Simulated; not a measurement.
**Run report: AlNi3, single-point calculation (part 1 of 3)**

- system: AlNi3 (Pm-3m, 8 atoms in the cell)
- method: DFT r2SCAN, scalar-relativistic, plane waves, PAW, spin-polarised

The structure derives from a Materials Project entry. Figures and captions count atoms from 1; the log counts them from 0 in places.

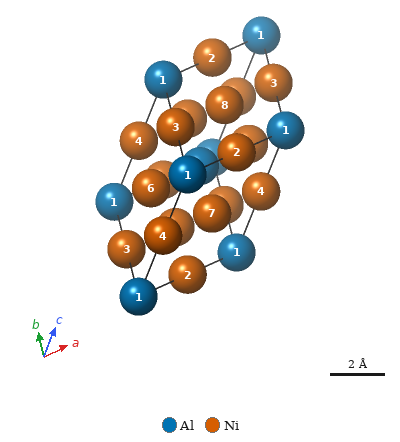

**Figure 1.** The input geometry (spheres-only view of the cell of the calculation, seen at an oblique angle; atoms are numbered from 1 in the order of the input).

### Input
```yaml
crystal:
  lattice:
    - [0.0, 3.5261669241, 3.5261669241]
    - [3.5261669241, 0.0, 3.5261669241]
    - [3.5261669241, 3.5261669241, 0.0]
  atoms:
    - { symbol: Al, position: [0.0, 0.0, 0.0] }
    - { symbol: Ni, position: [0.5, 0.0, 0.0], spin: 0.8 }
    - { symbol: Ni, position: [0.0, 0.5, 0.0], spin: 0.8 }
    - { symbol: Ni, position: [0.0, 0.0, 0.5], spin: 0.8 }
    - { symbol: Al, position: [0.5, 0.5, 0.5] }
    - { symbol: Ni, position: [1.0, 0.5, 0.5], spin: -0.8 }
    - { symbol: Ni, position: [0.5, 1.0, 0.5], spin: -0.8 }
    - { symbol: Ni, position: [0.5, 0.5, 1.0], spin: -0.8 }
basis:
  ecutwfc: 500
  ecutrho_ratio: 4
kpoints:
  mp_grid: { grid: [8, 8, 8] }
hamiltonian:
  xc: r2scan
scf:
  occupations: { method: gaussian, width: 0.05 }
  lower_state_search: "off"
output:
  forces: true
  stress: true
  eigenvalues: true
  populations: true
magnetization:
  spin_polarized: true
```

Hardware: 2 threads of AMD EPYC (Zen 3), 189 GiB of memory available, shared host.

Run as:
```bash
dft run input.yaml --threads 2 --pin off --max-ram 5120MiB --backend cpu --events-out ev --progress --plain --runs-dir out
```

### The program's output
```
Engine: dft, x86_64-unknown-linux-gnu
Pseudopotentials: kind: paw
Pseudopotential: Al, paw, valence charge 3, recommended cutoff 500 eV (meta_gga), Al.paw
Pseudopotential: Ni, paw, valence charge 18, recommended cutoff 500 eV (meta_gga), Ni.paw
Functional definition: r2SCAN
  parameter k0 = 0.174
  parameter k1 = 0.065
  parameter a1 = 4.9479
  exchange = r2scan_x(k0 = k0, k1 = k1, a1 = a1)
  correlation = r2scan_c
Crystal: 8 atoms, lattice volume = 87.688 Å³
Basis set: ecut = 500 eV, 2229 PW (Γ), exchange–correlation on 160×160×160 points (64 copies of the dense FFT grid, shifted against one another)
Bands: 72, of which v1, the nominal top of the filled ones, is band 57 counted from 1 (56 counted from 0)
Symmetry: 12 space group operations
Space group: R-3m (ITA 166), of the structure as read, at distance tolerance 4.4e-5 Å
Magnetic group: BNS 166.102 (UNI 1332), of the structure as read, at distance tolerance 4.4e-5 Å
k-points: 65 of 512
Non-local potential: Al, projectors of the file, l = 0: 2, l = 1: 2, l = 2: 1
Non-local potential: Ni, projectors of the file, l = 0: 3, l = 1: 2, l = 2: 3, l = 3: 1
PAW form: soft (Blöchl's): semilocal exchange-correlation on the pseudo side does not see the compensation charge
PAW frozen core: Al, regenerated for the run's functional (the file was generated under x = pbe(κ = 0.804, μ = 0.2195149727645171), c = pbe(β = 0.06672455060314922))
PAW frozen core: Ni, regenerated for the run's functional (the file was generated under x = pbe(κ = 0.804, μ = 0.2195149727645171), c = pbe(β = 0.06672455060314922))
PAW one-centre angular grid: Al, 302 points (default); XC on 160 Gauss nodes
PAW one-centre angular grid: Ni, 590 points (default); XC on 160 Gauss nodes
Initial density: superposition of atomic densities (chi_scale 0.1, normalization cell)
Starting moments: Σ|m| = 4.8 μB on 6 of 8 sites
Starting magnetic order: antiferromagnet; a translation exchanges its spin sublattices: spin-degenerate at every k-point
Initial wavefunctions: pseudopotential atomic-orbital guess
Functional: x = r2scan, c = r2scan; τ floored in thin density (d = 2e-4 eV/Å³)
```

Run time: the r2SCAN single point behind this (8 atoms in its input) took 4.7 min on 2 threads of AMD EPYC (Zen 3). The machine was shared, so the time is rough. The program was a development build.
